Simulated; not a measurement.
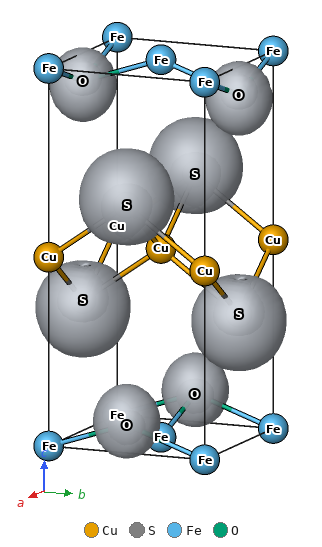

The picture shows: FeCuSO. Isosurface of the ELF at 0.75 (grey), seen slightly off an axis. Core shells are left out. Sticks mark near contacts.

Space group P4/nmm (the run itself found P-4m2); not relaxed (largest force 0.7 eV/Å); computed pressure about −5 GPa in this cell; not the lowest SCF solution found, which lies 30 meV/atom lower; Hubbard U of 6.28 eV on Cu d only; site moments Fe: +3.3 μB and −3.3 μB in one cell of 8 atoms (antiferromagnetic in this solution, which needn't be the ground state, with every nearest magnetic neighbour opposed); spin-polarised.

These are results of DFT, PAW plane waves, PBE+U, not measurements.

Core electrons are frozen (PAW), and the valence fields are smoothed inside the atomic spheres.

### What do the ELF domains correspond to?

The ELF exceeds this value in two regions wrapped around O (the valence shell of each) and two regions wrapped around S (the valence shell of each), counted in one cell of 8 atoms. Any copies at cell faces, edges or corners count once. Along the contacts the grid gives the following. Fe–O (2.05 Å): the ELF peaks at about 0.80 in the valence shell of O, 0.6 Å from its nucleus, and is about 0.15 at the midpoint; no localised pair shows between them. Cu–S (2.37 Å): the ELF peaks at about 0.85 in the valence shell of S, 0.8 Å from its nucleus, and is about 0.40 at the midpoint.

The run behind this (8 atoms in its input) took 1.7 min on one thread (processor not recorded). The program was a development build.
